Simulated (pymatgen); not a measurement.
# Which form of MoCl₆?

MoCl₆ is shown here in two structures: trigonal P3̄1m with a = 6.173 Å and c = 5.666 Å, and trigonal P3̄m1 with a = 10.650 Å and c = 5.681 Å; both cells were computed by DFT. Both patterns are computed, not measured: kinematic X-ray intensities for Mo Kα radiation (0.7107 Å) from 0° to 20°, with B factors of 0.6 to 1.0 Å² and neutral spherical atoms. Lines under 1 % of the strongest are left out.

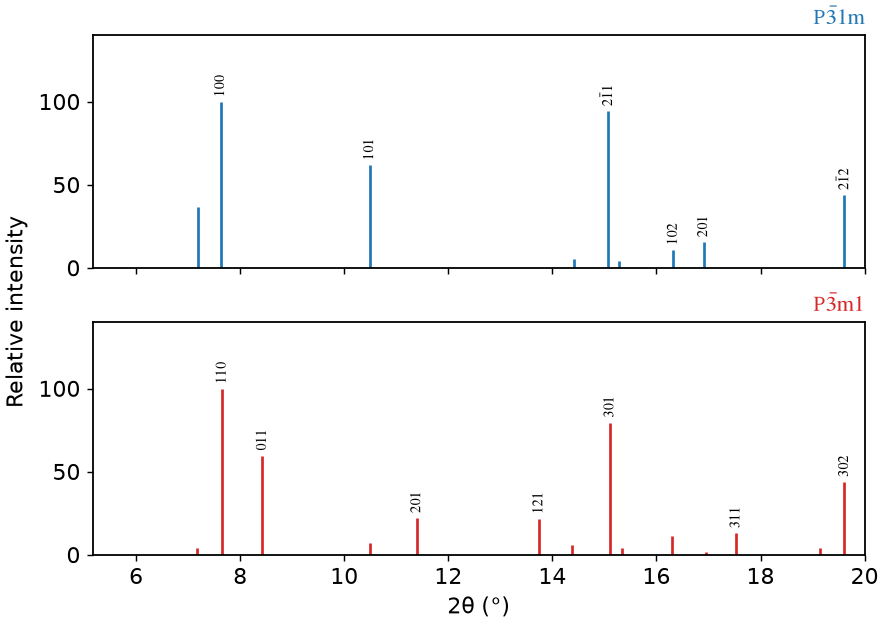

A line at 8.43° (60 %) points to P3̄m1: P3̄1m has none within 0.6° of it. The P3̄1m form takes 26.7 Å³ an atom, the P3̄m1 form 26.6 Å³. The simulation doesn't tell which of the two is stable.

What the underlying runs cost (pymatgen, X-ray powder pattern, MoCl6): 2 runs, 2.2 s each, on 1 thread of Arm Neoverse N1, shared host.
